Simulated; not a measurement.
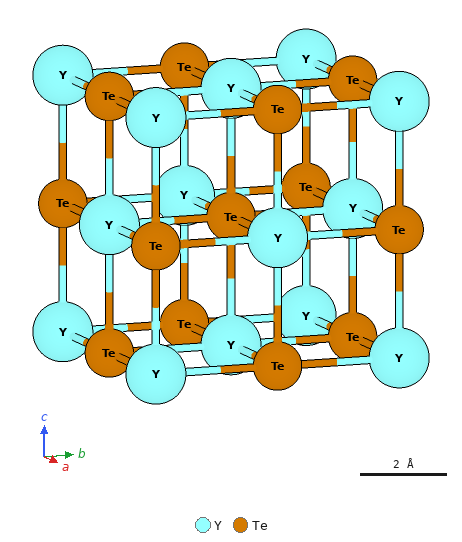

**Figure 1.** The input geometry (ball-and-stick view of the cell 4 times as large as that of the calculation, set on its symmetry axes, seen slightly off an axis). Near neighbours in the crystal (not all of them lie inside the picture): Y has 6 Te at 3.05 Å; Te has 6 Y at 3.05 Å.

Run report: YTe, single-point calculation

The run: single-point calculation of YTe (2 atoms in the cell). Method and program: DFT, PBEsol, dispersion d3bjatm, plane waves, PAW, no spin polarisation.

The structure derives from a Materials Project entry.

**Input file**
```yaml
crystal:
  lattice:
    - [0.0, 3.0492208623, 3.0492208623]
    - [3.0492208623, 0.0, 3.0492208623]
    - [3.0492208623, 3.0492208623, 0.0]
  atoms:
    - { symbol: "Y", position: [0.0, 0.0, 0.0] }
    - { symbol: Te, position: [0.5, 0.5, 0.5] }
kpoints:
  mp_grid: { grid: [14, 14, 14] }
scf:
  occupations: { method: fermi_dirac, width: 0.08 }
  convergence: { dr2_threshold: 1.0e-05 }
hamiltonian:
  xc: pbesol
  pseudopotentials: { kind: paw }
  dispersion: d3bjatm
output:
  forces: true
  stress: true
  eigenvalues: true
  efg: { contact_densities: true }
```

Run on 1 thread of Intel Xeon (Granite Rapids), 64 GiB of memory available, shared host.

Run as:
```bash
dft run input.yaml --threads 1 --pin off --max-ram 2048MiB --backend cpu --events-out ev --progress --plain --runs-dir out
```

**What the program printed**
```
Warning: scf.convergence.dr2_threshold = 1e-5 eV is looser than this run's default, which is 1e-7 eV or tighter. The error in the forces grows as the threshold's square root, so leave the key out unless less accurate forces are enough
Warning: output.stress: scf.convergence.dr2_threshold = 1e-5 eV is looser than the 2e-10 eV advised for a printed stress (1e-10 eV for each atom of the cell: 2). What an SCF threshold leaves in a stress goes as its square root, and in the free energy as the threshold itself, and one threshold admits the most on a small cell: of the crystals measured, under no hybrid functional and no lock of the moments, on runs that ended without the residual-converged pass, on stresses that held no estimate of that error, the worst erred by over 100 MPa in a component at 1e-7 eV an atom and by under 5 at 1e-10. Set scf.convergence.dr2_threshold to 2e-10 eV or tighter. The threshold is an SCF's pass mark: one that does not reach it within its budget of iterations ends unconverged, or closes short of it on a stop that the run arms, and scf.convergence.dr2_threshold's page says what that costs each kind of run
Y, Te: output.efg is read without spin–orbit coupling, which moves field gradients at and beside such atoms by some per cent and up to a factor of two; PAW files take it under magnetization.noncollinear and magnetization.spin_orbit
Engine: dft, x86_64-unknown-linux-gnu
Pseudopotentials: kind: paw
Pseudopotential: Y, paw, valence charge 11, recommended cutoff 420 eV (normal), Y.paw
Pseudopotential: Te, paw, valence charge 16, recommended cutoff 420 eV (normal), Te.paw
Functional definition: PBEsol
  exchange = pbesol_x
  correlation = pbesol_c
Crystal: 2 atoms, lattice volume = 56.702 Å³
Basis set: ecut = 420 eV, 1067 PW (Γ), exchange–correlation on 60×60×60 points (8 copies of the dense FFT grid, shifted against one another)
Bands: 18, of which v1, the nominal top of the filled ones, is band 14 counted from 1 (13 counted from 0)
Symmetry: 48 space group operations
Space group: Fm-3m (ITA 225), of the structure as read, at distance tolerance 3.8e-5 Å
k-points: 104 of 2744
Non-local potential: Y, projectors of the file, l = 0: 3, l = 1: 2, l = 2: 2, l = 3: 1
Non-local potential: Te, projectors of the file, l = 0: 2, l = 1: 2, l = 2: 2, l = 3: 2
PAW form: soft (Blöchl's): semilocal exchange-correlation on the pseudo side does not see the compensation charge
PAW frozen core: Y, regenerated for the run's functional, and the local potential with it (the file was generated under x = pbe(κ = 0.804, μ = 0.2195149727645171), c = pbe(β = 0.06672455060314922))
PAW frozen core: Te, regenerated for the run's functional, and the local potential with it (the file was generated under x = pbe(κ = 0.804, μ = 0.2195149727645171), c = pbe(β = 0.06672455060314922))
PAW one-centre angular grid: Y, 590 points (default); XC on 64 Gauss nodes
PAW one-centre angular grid: Te, 590 points (default); XC on 64 Gauss nodes
Initial density: superposition of atomic densities (neutral atoms: chi_scale 0, normalization atom), corrected by the library's trained network
Initial wavefunctions: pseudopotential atomic-orbital guess
Functional: x = pbesol(κ = 0.804, μ = 0.12345679012345678), c = pbesol(β = 0.046)
SCF iter   1: F=—  HF=-10700.237510 eV  |F-HF|=—  |Δ(HF+E_count)|=         —  Δρ=2.42e-3  dr2=3.62e-3  ethr=1.77e-3  ⟨swp⟩=6.2  Hψ=21665  notcnv=0  defer=2
automatic band count: the SCF goes on with 22 bands, as 18 were too few: the levels above may hold too much charge
preconditioner: auto → Kerker (q_TF=auto, 2.411 Å⁻¹)  [metal: Δε(μ)=0.027 eV  Ē_g=9.724 eV  σ=0.080 eV  W_gap=0.08  n_scr=14 (ndim 8)  ℏωp=14.8 eV  f_vac=0.000  D(μ)=1.22/eV (n_scr^D=8)]
SCF iter   2: F=—  HF=-10700.235584 eV  |F-HF|=—  |Δ(HF+E_count)|=   1.93e-3  Δρ=1.58e-3  dr2=1.74e-3  ethr=1.34e-5  ⟨swp⟩=2.1  Hψ=3602  notcnv=0  defer=4
SCF iter   3: F=—  HF=-10700.235266 eV  |F-HF|=—  |Δ(HF+E_count)|=   3.18e-4  Δρ=4.82e-4  dr2=9.46e-5  ethr=6.43e-6  ⟨swp⟩=2.0  Hψ=3472  notcnv=0  defer=4
SCF iter   4: F=—  HF=-10700.235180 eV  |F-HF|=—  |Δ(HF+E_count)|=   8.56e-5  Δρ=2.67e-4  dr2=5.72e-5  ethr=3.50e-7  ⟨swp⟩=2.0  Hψ=3493  notcnv=0  defer=4
SCF iter   5: F=—  HF=-10700.235162 eV  |F-HF|=—  |Δ(HF+E_count)|=   1.80e-5  Δρ=1.70e-4  dr2=1.94e-5  ethr=2.12e-7  ⟨swp⟩=1.8  Hψ=3172  notcnv=0  defer=4
SCF iter   6: F=-10700.235150 eV  HF=-10700.235153 eV  |F-HF|=3.01e-6  |Δ(HF+E_count)|=   8.62e-6  Δρ=6.47e-5  dr2=2.44e-6  ethr=3.70e-8  ⟨swp⟩=8.1  Hψ=10204  notcnv=0
SCF 1 converged in 6 iterations: F = -10700.235150 eV  dr2 = 2.44e-6
  greatest PAW one-centre occupation: 0.998 electrons in one spin orbital (limit 2), on the Te atom at site 1 (counted from 0), in its partial waves of l = 2
SCF converged after 6 iterations
Free energy (F): -10700.235150 eV
Harris-Foulkes:  -10700.235153 eV  (|F-HF|=3.01e-6)
Internal energy: -10700.209952 eV  (E = F + TS)
E sigma→0 (E₀):  -10700.222551 eV
Entropy (-TS):   -0.025198 eV (-12.599 meV/atom)
Fermi energy:    12.175253 eV
--- Per-component energies (eV) ---
  E_band       = -330.516548
  E_kinetic    = 488.799723
  E_local      = -1744.205098  (includes V_loc(G=0)·N_el)
  E_nonlocal   = -255.783996
  E_hartree    = 960.929149
  E_xc         = -296.955825
  E_vxc        = -304.947630  (∫ρ·V_xc dr)
  E_paw        = -7359.113149  (= ΣΔE_a)
  E_vpaw       = -436.325576  (= ΣTr[D̂ρ^β])
  E_aug_tail   = -0.000208  (compensation charges beyond the density's cutoff)
  E_ewald      = -2493.521285
  E_disp       = -0.882850  (pairwise vdW)
  E_core_change = 0.523588  (= ΣΔE_core)
  E_smearing   = -0.025198  (= −TS)
  E_closure    = -0.000000  (closes the sum)
  Σ components = -10700.235150   (vs F -10700.235150, Δ=0.00e0)
--- Forces (eV/Å), atoms counted from 1 ---
  atom   1  Y     -0.00000000    -0.00000000     0.00000000
  atom   2  Te     0.00000000    -0.00000000     0.00000000
  max |Σ_I F_I| component: 4.17e-29 eV/Å
--- Stress (GPa, compression-positive) ---
       -2.984971      -0.000000       0.000000
        0.000000      -2.984971      -0.000000
       -0.000000      -0.000000      -2.984971
  P = ⅓ Tr σ = -2.9850 GPa (-29.850 kbar)
--- PAW observables at the nuclei: V_zz in 10²¹ V/m², potentials from the cell's mean, atoms counted from 1 ---
  atom   1  Y  V_zz =    -0.000000   η = 0.0000   by run symmetry: forbidden
            electrostatic potential = -5716.652402 V   contact ρ = 443140.895775 e/Å³
  atom   2  Te V_zz =    -0.000000   η = 0.0000   by run symmetry: forbidden
            electrostatic potential = -8650.014280 V   contact ρ = 1466616.671196 e/Å³
--- Band table (eV; the first three rows and the last of 104) ---
  k-point 0: bands = ["-31.4891", "-25.6240", "-25.6240", "-25.5960", "-25.5960", "-25.5960", "-11.5117", "-11.5117", "-11.5117", "-1.0929", "9.9781", "9.9781", "9.9781", "11.9046", "11.9046", "11.9046", "12.5193", "12.5193", "13.5941", "17.3743", "22.5524", "22.5524"]
  k-point 1: bands = ["-31.4888", "-25.6241", "-25.6241", "-25.5960", "-25.5959", "-25.5959", "-11.5190", "-11.5118", "-11.5118", "-1.0465", "9.5659", "9.7766", "9.7766", "11.9979", "11.9979", "12.0211", "12.7784", "12.7784", "13.9309", "17.5551", "21.4847", "21.9371"]
  k-point 2: bands = ["-31.4878", "-25.6242", "-25.6242", "-25.5959", "-25.5958", "-25.5958", "-11.5394", "-11.5121", "-11.5121", "-0.9128", "8.7344", "9.3537", "9.3537", "12.1572", "12.2109", "12.2109", "13.4340", "13.4340", "14.7489", "18.0123", "20.4318", "21.0565"]
  k-point 103: bands = ["-31.4814", "-25.6240", "-25.6216", "-25.5955", "-25.5949", "-25.5938", "-11.5936", "-11.5795", "-11.5570", "-0.1018", "7.3849", "7.6351", "7.6834", "12.4817", "13.4322", "13.6380", "14.7438", "14.8121", "17.5369", "19.0119", "19.2943", "19.3006"]
```

**Results in brief**

| quantity | value |
| --- | --- |
| outcome | converged |
| space group (tolerance 0.01 Å) | Fm-3m (225) |
| electrons treated | 27 |
| free energy | −10700.2352 eV |
| Fermi energy | 12.175 eV |
| pressure | −2.98 GPa |
| largest force (length of the vector) | under 0.001 eV/Å |
| wall time | 5.2 s |
| peak memory | 0.52 GiB |

Settings chosen away from the usual ones: hamiltonian.dispersion = "d3bjatm", scf.convergence.dr2_threshold = 1e-05, kpoints.mp_grid.grid = [14, 14, 14]. These settings are looser than, or depart from, a standard set-up, so the numbers are not reference values for this system. The program warns: the SCF threshold is loose for the printed forces; the field gradients leave out spin–orbit coupling; the SCF threshold is looser than advised for the printed stress.
